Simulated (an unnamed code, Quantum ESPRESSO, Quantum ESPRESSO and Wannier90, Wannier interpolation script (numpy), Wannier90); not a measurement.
## ZrH: intrinsic spin Hall effect

Wanted: a Wannier model of ZrH with spin–orbit coupling and its spin Hall conductivity.

Main program and level: Quantum ESPRESSO and Wannier90; PBE, plane waves, spinors with spin–orbit coupling; Wannier interpolation.

## Step 1: The structure

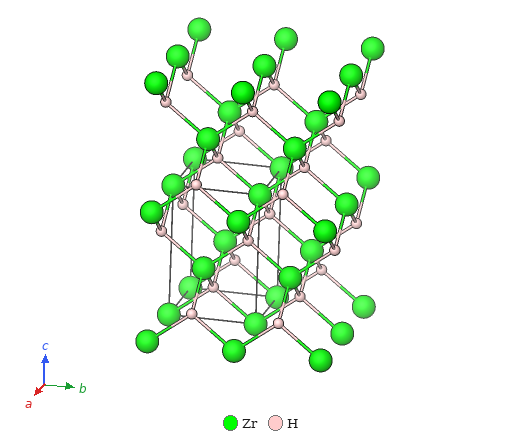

The cell as given, slightly off an axis (zirconium green, hydrogen pink). 2×2×2 cells are drawn. This picture shows the conventional cell, with its axes. Some periodic images of atoms are drawn too.

The cell is taken from the Materials Project. The cell comes from a database of computed structures and need not be a phase that has been made.

## Step 2: SCF on spinors

Without spin–orbit coupling the spin Hall conductivity of a non-magnetic crystal vanishes, so the run uses two-component states. It also sets the energy scale for the windows of the Wannier step.

Input file scf.in:

```
&control
  calculation = 'scf', prefix = 'w', outdir = './tmp', pseudo_dir = './pseudo'
/
&system
  ibrav = 0, nat = 2, ntyp = 2
  ecutwfc = 61
  occupations = 'smearing', smearing = 'fd', degauss = 0.003675
  nbnd = 31
  noncolin = .true., lspinorb = .true.
/
&electrons
  conv_thr = 1e-09, mixing_beta = 0.4, mixing_mode = 'plain', electron_maxstep = 100
/
CELL_PARAMETERS angstrom
 -1.64390800 1.64390800 2.50439900
 1.64390800 -1.64390800 2.50439900
 1.64390800 1.64390800 -2.50439900
ATOMIC_SPECIES
 Zr 1.0 Zr.upf
 H 1.0 H.upf
ATOMIC_POSITIONS crystal
 Zr 0.00000000 0.00000000 0.00000000
 H 0.75000000 0.25000000 0.50000000
K_POINTS automatic
 9 9 9 0 0 0
```

On the command line:

```console
> OMP_NUM_THREADS=1 mpirun -n 4 pw.x -nk 4 -in scf.in > scf.out
```

Output:

```text
[excerpt: banner, timings and solver notes left out]
Program PWSCF v.7.5 starts
     bravais-lattice index     =            0
     lattice parameter (alat)  =       6.4575  a.u.
     unit-cell volume          =     182.6901 (a.u.)^3
     number of atoms/cell      =            2
     number of atomic types    =            2
     number of electrons       =        13.00
     number of Kohn-Sham states=           31
     kinetic-energy cutoff     =      61.0000  Ry
     charge density cutoff     =     244.0000  Ry
     scf convergence threshold =      1.0E-09
     mixing beta               =       0.4000
     number of iterations used =            8  plain     mixing
     Exchange-correlation= PBE
                           (   1   4   3   4   0   0   0)
     Non magnetic calculation with spin-orbit
     celldm(1)=   6.457469  celldm(2)=   0.000000  celldm(3)=   0.000000
     celldm(4)=   0.000000  celldm(5)=   0.000000  celldm(6)=   0.000000
     crystal axes: (cart. coord. in units of alat)
               a(1) = (  -0.481076   0.481076   0.732892 )
               a(2) = (   0.481076  -0.481076   0.732892 )
               a(3) = (   0.481076   0.481076  -0.732892 )
     reciprocal axes: (cart. coord. in units 2 pi/alat)
               b(1) = ( -0.000000  1.039336  0.682229 )
               b(2) = (  1.039336 -0.000000  0.682229 )
               b(3) = (  1.039336  1.039336  0.000000 )
     PseudoPot. # 1 for Zr read from file:
     ./pseudo/Zr.upf
     Pseudo is Norm-conserving + core correction, Zval = 12.0
     Generated using ONCVPSP code by D. R. Hamann
     PseudoPot. # 2 for H  read from file:
     ./pseudo/H.upf
     Pseudo is Norm-conserving, Zval =  1.0
     Generated using ONCVPSP code by D. R. Hamann
     atomic species   valence    mass     pseudopotential
     Zr               12.00     1.00000     Zr( 1.00)
     H                 1.00     1.00000     H ( 1.00)
      8 Sym. Ops. (no inversion) found
   Cartesian axes
     site n.     atom                  positions (alat units)
         1        Zr     tau(   1) = (   0.0000000   0.0000000   0.0000000  )
         2        H      tau(   2) = (   0.0000000   0.4810764   0.3664461  )
     number of k points=    75  Fermi-Dirac smearing, width (Ry)=  0.0037
                       cart. coord. in units 2pi/alat
        k(    1) = (   0.0000000   0.0000000   0.0000000), wk =   0.0013717
        k(    2) = (   0.1154818   0.1154818   0.0000000), wk =   0.0054870
[... cut ...]
    16.4425  16.4493  17.1891  17.2189  19.9861  20.0013  20.7381  20.8320
    22.1698  22.2427  25.3277  25.4017  28.7346  28.7394  31.4053
          k =-0.0000 0.6929-0.0000 (  1478 PWs)   bands (ev):
   -36.6225 -36.6225 -15.9689 -15.9306 -14.3515 -14.2846 -14.0699 -14.0519
     6.7461   6.8360  10.8957  10.9063  11.6002  11.6680  14.5453  14.5553
    15.7755  15.7897  17.8385  17.8543  19.2521  19.2938  20.6097  20.6350
    23.6609  23.6806  24.9796  24.9883  28.4714  28.5205  30.9899
          k = 0.1155 0.8084-0.0000 (  1483 PWs)   bands (ev):
   -36.6205 -36.6205 -15.9731 -15.9374 -14.3343 -14.2766 -14.1037 -14.0899
     6.8530   6.9391  10.3725  10.3774  11.7975  11.8450  14.8505  14.8551
    16.4582  16.4659  18.1030  18.1323  18.7721  18.8117  20.6461  20.7036
    22.5906  22.6421  25.4624  25.5512  29.5781  29.6098  30.9127
          k =-0.0000-0.0000 0.6064 (  1456 PWs)   bands (ev):
   -36.6296 -36.6296 -15.9459 -15.9459 -14.3106 -14.3106 -14.0197 -14.0197
     6.7769   6.7769   9.5289   9.5289  12.1102  12.1102  16.4430  16.4430
    16.4921  16.4921  16.6129  16.6129  21.0110  21.0110  21.1066  21.1066
    21.2922  21.2922  24.8852  24.8852  27.8100  27.8100  32.8918
          k = 0.0000 0.9239-0.0000 (  1452 PWs)   bands (ev):
   -36.6254 -36.6254 -15.9642 -15.9452 -14.3324 -14.3057 -14.0444 -14.0422
     6.8235   6.8681   9.6902   9.6910  12.0422  12.0639  16.1276  16.1444
    16.6302  16.6494  17.1247  17.1499  19.5474  19.5668  21.3288  21.3596
    21.5476  21.5563  25.1299  25.1525  28.5175  28.5372  32.2201
     the Fermi energy is    12.1695 ev
!    total energy              =    -102.45675734 Ry
     estimated scf accuracy    <          1.1E-11 Ry
     smearing contrib. (-TS)   =      -0.00088566 Ry
     internal energy E=F+TS    =    -102.45587168 Ry
     The total energy is F=E-TS. E is the sum of the following terms:
     one-electron contribution =     -20.53223967 Ry
     hartree contribution      =      14.76660029 Ry
     xc contribution           =     -20.74137312 Ry
     ewald contribution        =     -75.94885918 Ry
     convergence has been achieved in   9 iterations
     XML data file, charge density, pseudopotentials, collected wavefunctions
     Called by init_run:
     Called by electrons:
     Called by c_bands:
     Called by *egterg:
     Called by h_psi:
                                        0.00s GPU  (     723 calls)
     General routines
     Parallel routines
=------------------------------------------------------------------------------=
   JOB DONE.
=------------------------------------------------------------------------------=
=------------------------------------------------------------------------------=
   JOB DONE.
=------------------------------------------------------------------------------=
```

Run time: 29 s. Hardware: 4 MPI ranks of Arm Neoverse V2, shared host.

This step gave:

| Property | Result |
| --- | --- |
| Fermi energy | 12.17 eV |

The run, held to time reversal, converged; its Fermi energy lies at 12.17 eV on this program's zero.

## Step 3: States along a path

A path that lies mostly off the mesh serves as the test of the interpolation.

Input file bands.in:

```
&control
  calculation = 'bands', prefix = 'w', outdir = './tmp', pseudo_dir = './pseudo', verbosity = 'low'
/
&system
  ibrav = 0, nat = 2, ntyp = 2
  ecutwfc = 61
  occupations = 'smearing', smearing = 'fd', degauss = 0.003675
  nbnd = 31
  noncolin = .true., lspinorb = .true.
/
&electrons
  conv_thr = 1e-09, mixing_beta = 0.4, mixing_mode = 'plain', electron_maxstep = 100, diago_full_acc = .true.
/
CELL_PARAMETERS angstrom
 -1.64390800 1.64390800 2.50439900
 1.64390800 -1.64390800 2.50439900
 1.64390800 1.64390800 -2.50439900
ATOMIC_SPECIES
 Zr 1.0 Zr.upf
 H 1.0 H.upf
ATOMIC_POSITIONS crystal
 Zr 0.00000000 0.00000000 0.00000000
 H 0.75000000 0.25000000 0.50000000
K_POINTS crystal_b
6
 0.00000000 0.00000000 0.00000000 10
 -0.00000000 0.00000000 0.50000000 10
 0.25000000 0.25000000 0.25000000 10
 0.00000000 0.50000000 -0.00000000 10
 0.00000000 0.00000000 0.00000000 10
 0.50000000 0.50000000 -0.50000000 10
```

On the command line:

```console
> OMP_NUM_THREADS=1 mpirun -n 4 pw.x -nk 4 -in bands.in > bands.out
```

Output:

```text
[excerpt: banner, timings and solver notes left out]
[banner, memory and clock lines left out]
     bravais-lattice index     =            0
     lattice parameter (alat)  =       6.4575  a.u.
     unit-cell volume          =     182.6901 (a.u.)^3
     number of atoms/cell      =            2
     number of atomic types    =            2
     number of electrons       =        13.00
     number of Kohn-Sham states=           31
     kinetic-energy cutoff     =      61.0000  Ry
     charge density cutoff     =     244.0000  Ry
     Exchange-correlation= PBE
[...]
16.5241  16.5241  16.6343  16.6343  20.9650  20.9650  21.0502  21.0502
    21.2269  21.2269  24.9277  24.9277  27.8266  27.8266  32.8620
          k = 0.0000 0.0000 0.6822 (  1436 PWs)   bands (ev):
   -36.6269 -36.6269 -15.9552 -15.9552 -14.3229 -14.3229 -14.0251 -14.0251
     6.8194   6.8194   9.4834   9.4834  12.1665  12.1665  16.6011  16.6011
    16.7053  16.7053  16.8028  16.8028  20.7067  20.7067  20.8394  20.8394
    20.9307  20.9307  25.1296  25.1296  27.8916  27.8916  32.7345
     XML data file, pseudopotentials, collected wavefunctions
                                        0.00s GPU  (     686 calls)
                                        0.00s GPU  (     686 calls)
```

Wall time 16 s (4 MPI ranks); 62 s of CPU time.

## Step 4: States on the Wannier mesh

This interface needs every point of a uniform mesh, without symmetry, and many empty states for the outer window.

Input file nscf.in:

```
&control
  calculation = 'nscf', prefix = 'w', outdir = './tmp', pseudo_dir = './pseudo', verbosity = 'low'
/
&system
  ibrav = 0, nat = 2, ntyp = 2
  ecutwfc = 61
  occupations = 'smearing', smearing = 'fd', degauss = 0.003675
  nbnd = 50
  noncolin = .true., lspinorb = .true.
  nosym = .true., noinv = .true.
/
&electrons
  conv_thr = 1e-09, mixing_beta = 0.4, mixing_mode = 'plain', electron_maxstep = 100, diago_full_acc = .true.
/
CELL_PARAMETERS angstrom
 -1.64390800 1.64390800 2.50439900
 1.64390800 -1.64390800 2.50439900
 1.64390800 1.64390800 -2.50439900
ATOMIC_SPECIES
 Zr 1.0 Zr.upf
 H 1.0 H.upf
ATOMIC_POSITIONS crystal
 Zr 0.00000000 0.00000000 0.00000000
 H 0.75000000 0.25000000 0.50000000
K_POINTS crystal
216
 0.0000000000 0.0000000000 0.0000000000 0.00462963
 0.0000000000 0.0000000000 0.1666666667 0.00462963
 0.0000000000 0.0000000000 0.3333333333 0.00462963
 ... (the rest of the uniform mesh)
```

On the command line:

```console
> OMP_NUM_THREADS=1 mpirun -n 4 pw.x -nk 4 -in nscf.in > nscf.out
```

Output:

```text
[excerpt: banner, timings and solver notes left out]
[banner, memory and clock lines left out]
     bravais-lattice index     =            0
     lattice parameter (alat)  =       6.4575  a.u.
     unit-cell volume          =     182.6901 (a.u.)^3
     number of atoms/cell      =            2
     number of atomic types    =            2
     number of electrons       =        13.00
     number of Kohn-Sham states=           50
     kinetic-energy cutoff     =      61.0000  Ry
     charge density cutoff     =     244.0000  Ry
[...]
Dense  grid:    11675 G-vectors     FFT dimensions: (  36,  36,  36)
     The potential is recalculated from file :
     ./tmp/w.save/charge-density
     Starting wfcs are   22 randomized atomic wfcs +   28 random wfcs
     Band Structure Calculation
     End of band structure calculation
     Number of k-points >= 100: set verbosity='high' to print the bands.
     the Fermi energy is    12.1566 ev
     (compare with:    12.1695 eV, computed in scf)
     XML data file, pseudopotentials, collected wavefunctions
                                        0.00s GPU  (    1839 calls)
                                        0.00s GPU  (    1839 calls)
```

Run time: 1.7 min. Hardware: 4 MPI ranks; 6.8 min of CPU time.

## Step 5: Overlaps, projections and spin matrices

Overlaps between neighbouring points give spreads and the position operator; the spin matrices serve the spin current.

Input file pw2wan.in:

```
&inputpp
  outdir = './tmp', prefix = 'w', seedname = 'w'
  write_mmn = .true., write_amn = .true., write_spn = .true., spn_formatted = .true.
/
```

On the command line:

```console
> OMP_NUM_THREADS=1 mpirun -n 4 pw2wannier90.x -in pw2wan.in > pw2wannier90.out
```

Output:

```text
[excerpt: banner, timings and solver notes left out]
[banner, memory and clock lines left out]
     Reading nscf_save data
     ./tmp/w.save/
     IMPORTANT: XC functional enforced from input :
     Exchange-correlation= PBE
                           (   1   4   3   4   0   0   0)
     Any further DFT definition will be discarded
     Please, verify this is what you really want
     Reading collected, re-writing distributed wavefunctions
      Spin CASE ( non-collinear )
  Wannier mode is: standalone
  -----------------
  *** Reading nnkp
  -----------------
[...]
0.000000    0.000000    0.000000  1  1  1    1.000000
[... cut ...]
  *** Compute  A projections
  Number of local k points =      216
  AMN calculated
  ---------------
  *** Compute  M
  ---------------
  Number of local k points =      216
  MMN calculated
  ------------------
  *** Compute  Spin
  ------------------
  Number of local k points =      216
  SPIN calculated
  *** Orbital terms are not computed
  *** SHC terms are not computed
  ----------------
  *** Write bands
  ----------------
  *** Plot info is not printed
  *** Parity info is not printed
  ------------
  *** Stop pp
  ------------
     Internal routines:
     Internal routines:
```

The job ended after 31 s (4 MPI ranks).

## Step 6: Subspace and localisation

Wannier90 first disentangles the subspace, then fixes the gauge.

Input file w.win:

```
num_wann = 20
num_bands = 42
exclude_bands = 1-8
dis_win_max = 43.36
dis_froz_max = 15.17
dis_num_iter = 200
dis_conv_tol = 1e-7
dis_mix_ratio = 0.8
num_iter = 200
conv_tol = 1e-6
conv_window = 4
num_print_cycles = 50
guiding_centres = true
spinors = true
spn_formatted = true
write_u_matrices = true
begin projections
f=0.000000,0.000000,0.000000:s;p;d
f=0.750000,0.250000,0.500000:s
end projections
begin unit_cell_cart
ang
 -1.64390800 1.64390800 2.50439900
 1.64390800 -1.64390800 2.50439900
 1.64390800 1.64390800 -2.50439900
end unit_cell_cart
begin atoms_frac
Zr 0.00000000 0.00000000 0.00000000
H 0.75000000 0.25000000 0.50000000
end atoms_frac
mp_grid = 6 6 6
begin kpoints
 0.0000000000 0.0000000000 0.0000000000
 0.0000000000 0.0000000000 0.1666666667
 0.0000000000 0.0000000000 0.3333333333
 ... (the rest of the uniform mesh)
end kpoints
```

On the command line:

```console
> OMP_NUM_THREADS=1 mpirun -n 4 wannier90.x w > wannier90.out
```

Output:

```text
[excerpt: banners, tables of k-points and intermediate centres left out]
                                    SYSTEM
                                    ------
                              Lattice Vectors (Ang)
                    a_1    -1.643908   1.643908   2.504399
                    a_2     1.643908  -1.643908   2.504399
                    a_3     1.643908   1.643908  -2.504399
                   Unit Cell Volume:      27.07189  (Ang^3)
                        Reciprocal-Space Vectors (Ang^-1)
                    b_1    -0.000000   1.911051   1.254430
                    b_2     1.911051  -0.000000   1.254430
                    b_3     1.911051   1.911051  -0.000000
 *----------------------------------------------------------------------------*
 |   Site       Fractional Coordinate          Cartesian Coordinate (Ang)     |
 +----------------------------------------------------------------------------+
 | zr   1   0.00000   0.00000   0.00000   |    0.00000   0.00000   0.00000    |
 | h    1   0.75000   0.25000   0.50000   |    0.00000   1.64391   1.25220    |
 *----------------------------------------------------------------------------*
                                ------------
                                K-POINT GRID
                                ------------
             Grid size =  6 x  6 x  6      Total points =  216
 *---------------------------------- MAIN ------------------------------------*
 |  Number of Wannier Functions               :                20             |
 |  Number of Objective Wannier Functions     :                20             |
 |  Number of input Bloch states              :                42             |
[... cut ...]
             <<<      Delta < 1.000E-07  over  3 iterations     >>>
             <<< Disentanglement convergence criteria satisfied >>>
        Final Omega_I    22.21642742 (Ang^2)
 +----------------------------------------------------------------------------+
 Writing checkpoint file w.chk... done
 *------------------------------- WANNIERISE ---------------------------------*
[... further iterations ...]
 Initial State
[... further iterations ...]
    100    -0.825E-01     0.2221153165       29.1987482555       5.02  <-- CONV
    150    -0.659E-02     0.0523068962       26.9704569093       6.26  <-- CONV
    200    -0.236E-03     0.0086340989       26.8862660826       7.50  <-- CONV
 Final State
  WF centre and spread    1  (  0.025884,  0.008407,  0.923098 )     1.48502240
  WF centre and spread    2  (  0.028374,  0.007777,  0.923248 )     1.48429990
  WF centre and spread    3  ( -0.007988, -0.028175, -0.923258 )     1.48385963
  WF centre and spread    4  ( -0.008257, -0.024313, -0.923321 )     1.48466725
  WF centre and spread    5  ( -0.661635, -0.653267,  0.022718 )     1.51360883
  WF centre and spread    6  ( -0.662017, -0.653234,  0.022740 )     1.51359610
  WF centre and spread    7  (  0.652779,  0.662355, -0.023055 )     1.51364723
  WF centre and spread    8  (  0.653003,  0.661827, -0.021931 )     1.51357025
  WF centre and spread    9  (  0.657030, -0.656114,  0.000985 )     1.51313430
  WF centre and spread   10  (  0.656160, -0.657053, -0.001859 )     1.51313450
  WF centre and spread   11  ( -0.009720, -0.000186,  0.036803 )     1.26621269
  WF centre and spread   12  ( -0.013271,  0.000240,  0.036895 )     1.26623126
  WF centre and spread   13  (  0.000243,  0.010600, -0.036965 )     1.26620402
  WF centre and spread   14  (  0.000431,  0.006046, -0.036489 )     1.26601513
  WF centre and spread   15  (  0.002682, -0.002654,  0.000053 )     1.21959033
  WF centre and spread   16  (  0.004806, -0.000313,  0.000350 )     1.21960470
  WF centre and spread   17  ( -0.659204,  0.658950, -0.000479 )     1.51346588
  WF centre and spread   18  ( -0.659176,  0.658907,  0.000349 )     1.51339435
  WF centre and spread   19  ( -0.000002,  1.643916,  1.252207 )     0.66849765
  WF centre and spread   20  ( -0.000006,  1.643913,  1.252200 )     0.66850968
  Sum of centres and spreads (  0.000115,  3.287631,  2.504289 )    26.88626609
         Spreads (Ang^2)       Omega I      =    22.216427419
        ================       Omega D      =     0.009567198
                               Omega OD     =     4.660271466
    Final Spread (Ang^2)       Omega Total  =    26.886266083
 Writing checkpoint file w.chk... done
 *---------------------------------------------------------------------------*
 |                               PLOTTING                                    |
 *---------------------------------------------------------------------------*
 *===========================================================================*
 *===========================================================================*
 All done: wannier90 exiting
```

Numbers from this step:

```
gauge-invariant spread : 22.22 Å²
diagonal spread        : 0.009567 Å²
off-diagonal spread    : 4.660 Å²
total spread           : 26.89 Å²
```

[end of part 1 of 3]

[Logs and program files are shortened in this print: banners, set-up blocks, solver, clock and traceback lines can be left out without a mark of their own.]

[Logs are printed without paths, hosts, clocks, repeated set-up lines and the standing remarks that a program may print on its own settings, such as how far it seeks lower states.]

[Hosts, paths, dates, database ids (printed as entryN), source tags and the programs' standing remarks are cut or masked in the printed files.]

[Where a cell is said to come from a database of computed structures, the database is the Materials Project.]

[Lattice constants of own cells that a recipe calls measured were typed without a cited source.]
